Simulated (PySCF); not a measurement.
# Bi⁴⁹⁺, Po⁵⁰⁺: ionisation energies with spin-orbit coupling

Aim: the ionisation energy of these ions from differences of total energies, at each level of theory, and how far each lands from the tabulated value where there is one.

Program: PySCF 2.14.0. Level of theory: two-component X2C-1e, generalised determinants. These are calculated values, not measurements, unless marked.

## Step 1: Starting point

- Elements: bismuth (Z = 83), polonium (Z = 84)
- Basis: one for each species, given in its step
- Hamiltonian: two-component X2C-1e, Gaussian nucleus, no Breit or QED terms; spin-orbit coupling, run by run: off; screened by Boettger's factors
- Core shells frozen in the correlated runs: [Ne] (for Bi⁴⁹⁺)
- State 1: Bi⁴⁹⁺: [Ar] 3d10 4s2 4p4; 4p1/2 filled at m_j = -1/2, +1/2; 4p3/2 filled at m_j = +1/2, +3/2
- State 2: Po⁵⁰⁺: [Ar] 3d10 4s2 4p4; 4p1/2 filled at m_j = -1/2, +1/2; 4p3/2 filled at m_j = +1/2, +3/2
- Needed too, but not shown: Bi⁵⁰⁺ [Ar] 3d10 4s2 4p3 (4S), Po⁵¹⁺ [Ar] 3d10 4s2 4p3 (4S)
- Methods: GHF, GMP2

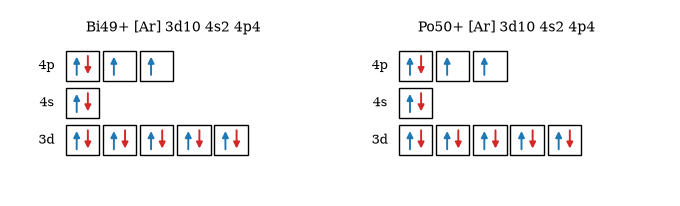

The shells outside the core, filled by Hund's rule for the drawing.

All steps ran in one process of a driver on top of PySCF, which takes the settings above as its task.

It was started by

```sh
$ OMP_NUM_THREADS=1 python sorun2.py TASK.json OUT
```

The integrals over 126 functions and the set-up took 0.78 s of CPU time.

## Step 2: Bi⁴⁹⁺

Basis: an even-tempered Gaussian basis (16 s from 7.1 bohr⁻², ratio 2.8; 14 p from 9.3 bohr⁻², ratio 2.8; 8 d from 16 bohr⁻², ratio 2.8; 4 f from 41 bohr⁻², ratio 3).

GHF (spin-free):

The program printed:

```text
cycle= 1 E= -19769.9693007822  delta_E= -1.98e+04  |FDS-SDF|= 0.0785
cycle= 2 E= -19769.9748306893  delta_E= -0.00553  |FDS-SDF|= 0.00867
cycle= 3 E= -19769.9748798704  delta_E= -4.92e-05  |FDS-SDF|= 0.000806
cycle= 4 E= -19769.9748808269  delta_E= -9.57e-07  |FDS-SDF|= 4.12e-05
cycle= 5 E= -19769.9748808436  delta_E= -1.67e-08  |FDS-SDF|= 1.96e-06
```

It took 7.7 s on 1 thread of Neoverse-V1, shared host, the integrals not counted.

Occupied spinors (without spin-orbit coupling the j labels only name the start):

```
spinor shell  electrons  mean energy (eV)  weight of the nominal j  rms radius (bohr)
       1s1/2          2          -93655.5                    1.000             0.0178
       2s1/2          2          -19101.2                    1.000             0.0717
       2p3/2          4          -16736.5                    0.833             0.0664
       2p1/2          2          -16737.9                    0.667             0.0664
       3s1/2          2           -6524.2                    1.000              0.181
       3p3/2          4           -5831.5                    0.833              0.184
       3p1/2          2           -5833.1                    0.667              0.183
       3d5/2          6           -5149.1                    0.800              0.166
       3d3/2          4           -5149.2                    0.700              0.166
       4s1/2          2           -3058.7                    1.000              0.379
       4p3/2          2           -2820.3                    0.833              0.385
       4p1/2          2           -2812.0                    0.667              0.385
```

M_J = 2, ⟨J²⟩ = 6.001, ⟨L²⟩ = 2.000, ⟨S²⟩ = 2.000.

GMP2 (spin-free):

No log was kept for this step.

Time after the integrals: 6.6 s (1 thread of Neoverse-V1, shared host).

With 24 electrons correlated and 78 very high virtual spinors dropped, the MP2 correlation energy is -1.01343 hartree. Largest pairs: 3d3/2-3d5/2 -0.1834, 3d5/2-3d5/2 -0.1316, 3d5/2-3p3/2 -0.0591, 3d3/2-3d3/2 -0.0567, 4p1/2-4p3/2 -0.0472.

GHF (screened spin-orbit):

The program printed:

```text
cycle= 1 E= -19814.9952666945  delta_E= -1.98e+04  |FDS-SDF|= 0.555
cycle= 2 E= -19815.0246989304  delta_E= -0.0294  |FDS-SDF|= 0.0114
cycle= 3 E= -19815.0249819128  delta_E= -0.000283  |FDS-SDF|= 0.00104
cycle= 4 E= -19815.0249945059  delta_E= -1.26e-05  |FDS-SDF|= 0.000232
cycle= 5 E= -19815.0249954569  delta_E= -9.51e-07  |FDS-SDF|= 2.6e-05
cycle= 6 E= -19815.0249954690  delta_E= -1.21e-08  |FDS-SDF|= 1.44e-06
```

It took 17 s on 1 thread of Neoverse-V1, shared host, the integrals not counted.

The outer occupied spinors:

```
spinor shell  electrons  mean energy (eV)  weight of the nominal j  rms radius (bohr)
       3s1/2          2           -6517.1                    1.000              0.181
       3p1/2          2           -6226.8                    1.000              0.172
       3p3/2          4           -5673.5                    1.000              0.188
       3d3/2          4           -5215.0                    1.000              0.163
       3d5/2          6           -5097.5                    1.000              0.168
       4s1/2          2           -3056.2                    1.000              0.380
       4p1/2          2           -2938.5                    0.999              0.370
       4p3/2          2           -2765.6                    1.000              0.390
```

M_J = 2, ⟨J²⟩ = 6.002, ⟨L²⟩ = 3.355, ⟨S²⟩ = 1.472.

GMP2 (screened spin-orbit):

The driver printed no log here.

Time after the integrals: 4.9 s (1 thread of Neoverse-V1, shared host).

With 24 electrons correlated and 78 very high virtual spinors dropped, the MP2 correlation energy is -1.01076 hartree. Largest pairs: 3d3/2-3d5/2 -0.1841, 3d5/2-3d5/2 -0.1309, 3d5/2-3p3/2 -0.0592, 3d3/2-3d3/2 -0.0563, 4p1/2-4p3/2 -0.0456.

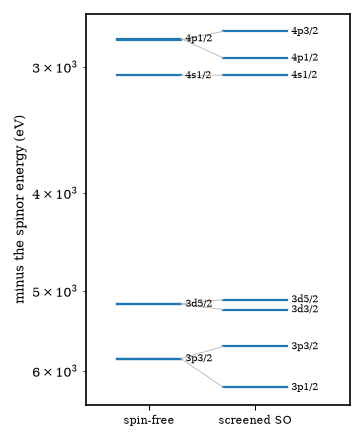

The highest 7 spinor levels of Bi⁴⁹⁺ on a logarithmic scale, without and with spin-orbit coupling.

## Step 3: Po⁵⁰⁺, method by method

Basis: an uncontracted even-tempered set (16 s from 7.4 bohr⁻², ratio 2.8; 14 p from 9.6 bohr⁻², ratio 2.8; 8 d from 17 bohr⁻², ratio 2.8; 4 f from 43 bohr⁻², ratio 3).

GHF (spin-free):

The program printed:

```text
cycle= 1 E= -20334.2479910688  delta_E= -2.03e+04  |FDS-SDF|= 0.0812
cycle= 2 E= -20334.2535444518  delta_E= -0.00555  |FDS-SDF|= 0.00888
cycle= 3 E= -20334.2535917724  delta_E= -4.73e-05  |FDS-SDF|= 0.000795
cycle= 4 E= -20334.2535926449  delta_E= -8.72e-07  |FDS-SDF|= 3.84e-05
cycle= 5 E= -20334.2535926589  delta_E= -1.4e-08  |FDS-SDF|= 1.89e-06
```

It took 7.8 s on 1 thread of Neoverse-V1, shared host, the integrals not counted.

Occupied spinors (without spin-orbit coupling the j labels only name the start):

```
spinor shell  electrons  mean energy (eV)  weight of the nominal j  rms radius (bohr)
       1s1/2          2          -96334.1                    1.000             0.0175
       2s1/2          2          -19729.0                    1.000             0.0705
       2p3/2          4          -17246.8                    0.833             0.0655
       2p1/2          2          -17248.3                    0.667             0.0655
       3s1/2          2           -6757.9                    1.000              0.178
       3p3/2          4           -6033.4                    0.833              0.181
       3p1/2          2           -6035.1                    0.667              0.181
       3d5/2          6           -5330.5                    0.800              0.163
       3d3/2          4           -5330.6                    0.700              0.163
       4s1/2          2           -3174.5                    1.000              0.373
       4p3/2          2           -2924.7                    0.833              0.378
       4p1/2          2           -2916.2                    0.667              0.378
```

M_J = 2, ⟨J²⟩ = 6.001, ⟨L²⟩ = 2.000, ⟨S²⟩ = 2.000.

GMP2 (spin-free):

This step left no log, only its results.

Time after the integrals: 6.6 s (1 thread of Neoverse-V1, shared host).

With 24 electrons correlated and 78 very high virtual spinors dropped, the MP2 correlation energy is -1.01047 hartree. Largest pairs: 3d3/2-3d5/2 -0.1834, 3d5/2-3d5/2 -0.1316, 3d5/2-3p3/2 -0.0591, 3d3/2-3d3/2 -0.0567, 4p1/2-4p3/2 -0.0459.

GHF (screened spin-orbit):

The program printed:

```text
cycle= 1 E= -20383.0390520874  delta_E= -2.04e+04  |FDS-SDF|= 0.581
cycle= 2 E= -20383.0695151513  delta_E= -0.0305  |FDS-SDF|= 0.0118
cycle= 3 E= -20383.0697765533  delta_E= -0.000261  |FDS-SDF|= 0.00103
cycle= 4 E= -20383.0697871893  delta_E= -1.06e-05  |FDS-SDF|= 0.00022
cycle= 5 E= -20383.0697879894  delta_E= -8e-07  |FDS-SDF|= 2.39e-05
cycle= 6 E= -20383.0697879990  delta_E= -9.61e-09  |FDS-SDF|= 1.26e-06
```

Time after the integrals: 17 s (1 thread of Neoverse-V1, shared host).

The outer occupied spinors:

```
spinor shell  electrons  mean energy (eV)  weight of the nominal j  rms radius (bohr)
       3s1/2          2           -6750.3                    1.000              0.178
       3p1/2          2           -6454.1                    1.000              0.169
       3p3/2          4           -5866.4                    1.000              0.186
       3d3/2          4           -5400.3                    1.000              0.161
       3d5/2          6           -5275.9                    1.000              0.165
       4s1/2          2           -3171.8                    1.000              0.373
       4p1/2          2           -3051.4                    1.000              0.363
       4p3/2          2           -2866.7                    1.000              0.384
```

M_J = 2, ⟨J²⟩ = 6.002, ⟨L²⟩ = 3.365, ⟨S²⟩ = 1.476.

GMP2 (screened spin-orbit):

The driver printed no log here.

Time after the integrals: 5 s (1 thread of Neoverse-V1, shared host).

With 24 electrons correlated and 78 very high virtual spinors dropped, the MP2 correlation energy is -1.00848 hartree. Largest pairs: 3d3/2-3d5/2 -0.1841, 3d5/2-3d5/2 -0.1310, 3d5/2-3p3/2 -0.0592, 3d3/2-3d3/2 -0.0564, 4p1/2-4p3/2 -0.0444.

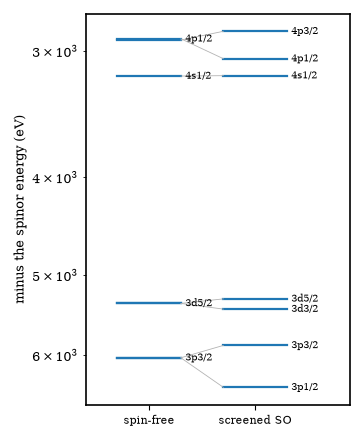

The highest 7 spinor levels of Po⁵⁰⁺ on a logarithmic scale, without and with spin-orbit coupling.

## Step 4: Differences of total energies

Ionisation energy: Bi⁴⁹⁺ [Ar] 3d10 4s2 4p4 [4p1/2^2 4p3/2^2, M_J = 2] → Bi⁵⁰⁺ [Ar] 3d10 4s2 4p3 [4p1/2^2 4p3/2^1, M_J = 3/2].

```
                    method  value (eV)  less the reference (eV)
           GHF (spin-free)      2805.4                    +34.4
          GMP2 (spin-free)      2806.9                    +35.9
 GHF (screened spin-orbit)      2765.1                     -5.9
GMP2 (screened spin-orbit)      2766.0                     -5.0
```

Reference: 2771 ± 4 eV (theoretical estimate listed by NIST; NIST Atomic Spectra Database, ionization energies). For this ion Breit and QED terms and the two-electron picture change, all absent here, are large against electron correlation. The spin-free rows have the spin-orbit operator switched off.

Ionisation energy: Po⁵⁰⁺ [Ar] 3d10 4s2 4p4 [4p1/2^2 4p3/2^2, M_J = 2] → Po⁵¹⁺ [Ar] 3d10 4s2 4p3 [4p1/2^2 4p3/2^1, M_J = 3/2].

```
                    method  value (eV)  less the reference (eV)
           GHF (spin-free)      2909.5                    +36.5
          GMP2 (spin-free)      2911.0                    +38.0
 GHF (screened spin-orbit)      2866.2                     -6.8
GMP2 (screened spin-orbit)      2867.1                     -5.9
```

Reference: 2873 ± 4 eV (theoretical estimate listed by NIST; NIST Atomic Spectra Database, ionization energies). For this ion Breit and QED terms and the two-electron picture change, all absent here, are large against electron correlation. The spin-free rows have the spin-orbit operator switched off.

The differences also use runs on Bi⁵⁰⁺ [Ar] 3d10 4s2 4p3 (4S), Po⁵¹⁺ [Ar] 3d10 4s2 4p3 (4S), which are not shown here.

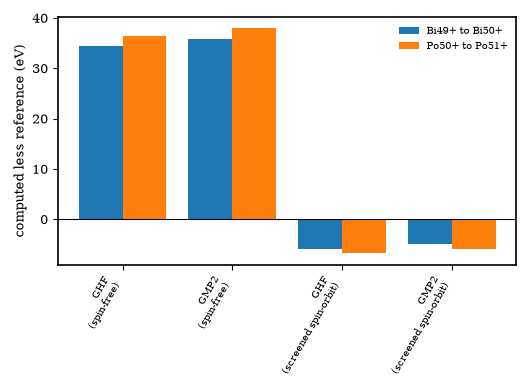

Computed less reference values by method, where the reference is not like for like or is itself uncertain.

## Step 5: What came out

```
                quantity                                                                             value
ionisation energy, Bi⁴⁹⁺  GHF (spin-free) 2805.4, GMP2 (screened spin-orbit) 2766.0 eV; reference 2771 ± 4
ionisation energy, Po⁵⁰⁺  GHF (spin-free) 2909.5, GMP2 (screened spin-orbit) 2867.1 eV; reference 2873 ± 4
```

What this shows: For the first difference the methods span 41.797 eV, from GHF (screened spin-orbit) (2765.1) to GMP2 (spin-free) (2806.9). The reference is uncertain or not like for like (spin-orbit coupling or other relativistic terms), so no ranking of close methods is drawn. Spin-orbit coupling moves the first difference by -40.856 eV at GMP2. The basis is finite, and no extrapolation was made.
